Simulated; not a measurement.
# Ta: single-point calculation

System: Ta (C2/m, 1 atom in the cell).
Method: DFT, PBE, plane waves, norm-conserving potentials, no spin polarisation.

The structure derives from an entry of the Crystallography Open Database. Figures and captions count atoms from 1; the log counts them from 0 in places.

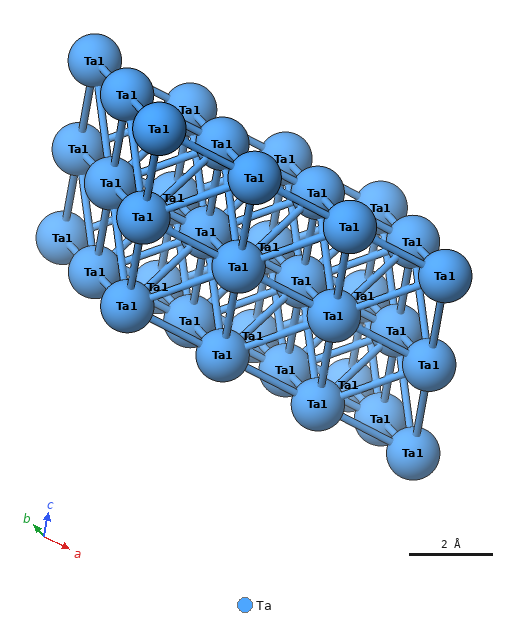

**Figure 1.** The input geometry (ball-and-stick view of the reduced cell, repeated 3 × 2 × 2, seen slightly off an axis; atoms are numbered from 1 in the order of the input). An atom can appear more than once, as a periodic image. Near neighbours in the periodic cell (some may lie outside the picture): Ta has 12 Ta at 2.83 to 3.06 Å.

The input
```yaml
crystal:
  lattice:
    - [2.8270010111, -5.9134e-06, -0.0057822244]
    - [-5.9134e-06, 2.8270010111, -0.0057822244]
    - [1.40899864, 1.40899864, 2.2999331776]
  atoms:
    - { symbol: Ta, position: [0.0, 0.0, 0.0] }
basis:
  ecutwfc: 420
kpoints:
  mp_grid: { grid: [12, 12, 16] }
hamiltonian:
  xc: pbe
  pseudopotentials: { kind: nc, accuracy: standard }
scf:
  occupations: { method: tetrahedron_uncorrected }
output:
  forces: true
  eigenvalues: true
  stress: true
```

Run on 2 threads of AMD EPYC (Zen 5), 64 GiB of memory available, shared host.

Command:
```bash
dft run input.yaml --threads 2 --pin off --max-ram 5120MiB --backend cpu --events-out ev --progress --plain --runs-dir out
```

What the program printed
```
Warning: basis.ecutwfc = 420 eV is below the records' recommended 789.130201 eV, and the density's cutoff is lower with it unless basis.ecutrho_ratio is high enough to keep the records' density cutoff: compare with a run at a higher cutoff
Engine: dft, x86_64-unknown-linux-gnu
Pseudopotentials: kind: nc
Pseudopotential: Ta, nc, valence charge 13, recommended cutoff 789.130201 eV (normal), Ta.nc.paw (PseudoDojo's, or run here from an input of PseudoDojo's; its table is named by hamiltonian.pseudopotentials.accuracy)
Functional definition: PBE
  parameter kappa = 0.804
  parameter beta = 0.06672455060314922
  exchange = pbe_x(kappa = kappa, mu = beta*pi^2/3)
  correlation = pbe_c(beta = beta)
Crystal: 1 atoms, lattice volume = 18.427 Å³
Basis set: ecut = 420 eV, 359 PW (Γ), exchange–correlation on 40×40×48 points (8 copies of the dense FFT grid, shifted against one another)
Bands: 11, of which v1, the nominal top of the filled ones, is band 7 counted from 1 (6 counted from 0)
Symmetry: 4 space group operations
Space group: C2/m (ITA 12), of the structure as read, at distance tolerance 2.6e-5 Å
k-points: 632 of 2304
Non-local potential: Ta, projectors of the file, l = 0: 2, l = 1: 2, l = 2: 2, l = 3: 2
Initial density: superposition of atomic densities (chi_scale 0.1, normalization cell)
Initial wavefunctions: pseudopotential atomic-orbital guess
Functional: x = pbe(κ = 0.804, μ = 0.2195149727645171), c = pbe(β = 0.06672455060314922)
SCF iter   1: F=—  HF=-1770.603990 eV  |F-HF|=—  |Δ(HF+E_count)|=         —  Δρ=5.03e-2  dr2=3.90e-1  ethr=3.10e-3  ⟨swp⟩=6.0  Hψ=44997  notcnv=0
preconditioner: auto → none  [metal: no gap  n_scr=0 (ndim 8)  ℏωp=19.3 eV  f_vac=0.000]
SCF iter   2: F=—  HF=-1770.476046 eV  |F-HF|=—  |Δ(HF+E_count)|=   1.28e-1  Δρ=1.83e-2  dr2=2.92e-2  ethr=3.00e-3  ⟨swp⟩=2.7  Hψ=16657  notcnv=0  defer=90
SCF iter   3: F=—  HF=-1770.475205 eV  |F-HF|=—  |Δ(HF+E_count)|=   8.41e-4  Δρ=5.01e-3  dr2=1.45e-3  ethr=2.25e-4  ⟨swp⟩=2.6  Hψ=11634  notcnv=0  defer=90
SCF iter   4: F=—  HF=-1770.475768 eV  |F-HF|=—  |Δ(HF+E_count)|=   5.63e-4  Δρ=3.28e-4  dr2=6.29e-6  ethr=1.12e-5  ⟨swp⟩=2.8  Hψ=12682  notcnv=0  defer=90
SCF iter   5: F=—  HF=-1770.475774 eV  |F-HF|=—  |Δ(HF+E_count)|=   5.55e-6  Δρ=4.63e-5  dr2=9.77e-8  ethr=7.69e-10  ⟨swp⟩=4.4  Hψ=36963  notcnv=0
SCF iter   6: F=-1770.475774 eV  HF=-1770.475774 eV  |F-HF|=2.50e-10  |Δ(HF+E_count)|=   2.05e-8  Δρ=2.66e-6  dr2=5.96e-10  ethr=7.51e-10  ⟨swp⟩=3.0  Hψ=29959  notcnv=0
SCF 1 converged in 6 iterations: F = -1770.475774 eV  dr2 = 5.96e-10
```

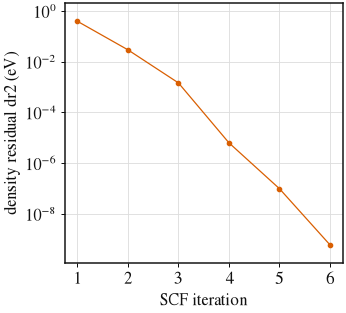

**Figure 2.** Convergence of the self-consistent field: density residual dr2 against the SCF iteration. The residual falls at every step.

```
SCF converged after 6 iterations
Free energy (F): -1770.475774 eV
Harris-Foulkes:  -1770.475774 eV  (|F-HF|=2.50e-10)
Internal energy: -1770.475773 eV  (E = F + TS)
E sigma→0 (E₀):  -1770.475774 eV
Entropy (-TS):   -0.000000 eV (-0.000 meV/atom)
Fermi energy:    18.262447 eV
--- Per-component energies (eV) ---
  E_band       = -112.164534
  E_kinetic    = 465.139992
  E_local      = -833.803633  (includes V_loc(G=0)·N_el)
  E_nonlocal   = 127.133242
  E_hartree    = 203.156593
  E_xc         = -402.403314
  E_vxc        = -276.947339  (∫ρ·V_xc dr)
  E_ewald      = -1329.698654
  E_smearing   = -0.000000  (= −TS)
  E_closure    = 0.000000  (closes the sum)
  Σ components = -1770.475774   (vs F -1770.475774, Δ=0.00e0)
--- Forces (eV/Å), atoms counted from 1 ---
  atom   1  Ta     0.00000000    -0.00000000     0.00000000
  max |Σ_I F_I| component: 3.94e-31 eV/Å
--- Stress (GPa, compression-positive) ---
        0.683360      -0.051419       0.055418
       -0.051419       0.683360       0.055418
        0.055418       0.055418       7.171540
  P = ⅓ Tr σ = 2.8461 GPa (28.461 kbar)
--- Band table (eV; the first three rows and the last of 632) ---
  k-point 0: bands = ["-49.1689", "-15.2259", "-15.1346", "-15.1312", "10.2338", "17.6079", "19.5937", "19.5991", "20.2290", "23.1966", "30.8167"]
  k-point 1: bands = ["-49.1700", "-15.2651", "-15.1432", "-15.1432", "10.4078", "17.4784", "19.7144", "19.7207", "19.9895", "23.2414", "31.1408"]
  k-point 2: bands = ["-49.1697", "-15.3791", "-15.1698", "-15.1688", "10.9134", "17.1317", "19.3693", "20.0845", "20.0849", "23.3734", "32.0666"]
  k-point 631: bands = ["-49.0262", "-16.2319", "-15.8170", "-15.5070", "13.9253", "14.9792", "22.2979", "23.6157", "23.7347", "26.1116", "28.0538"]
```

Key numbers

- outcome: converged
- space group (tolerance 0.01 Å): C2/m (12)
- electrons treated: 13
- free energy: −1770.4758 eV
- Fermi energy: 18.262 eV
- gap on the k-point mesh: none (metallic)
- pressure: 2.85 GPa
- largest force (length of the vector): under 0.001 eV/Å
- wall time: 1.5 s (CPU time 2.9 s)
- peak memory: 0.4 GiB

Notes

Settings chosen away from the usual ones: hamiltonian.pseudopotentials set to {"kind": "nc", "accuracy": "standard"}; hamiltonian.xc set to pbe (from pbesol); scf.occupations.width removed; scf.occupations.method set to tetrahedron_uncorrected (from gaussian). These settings are looser than, or depart from, a standard set-up, so the numbers are not reference values for this system. Warnings of the run: the cutoff is below the recommended one. Spin–orbit coupling is left out, which matters for Ta.
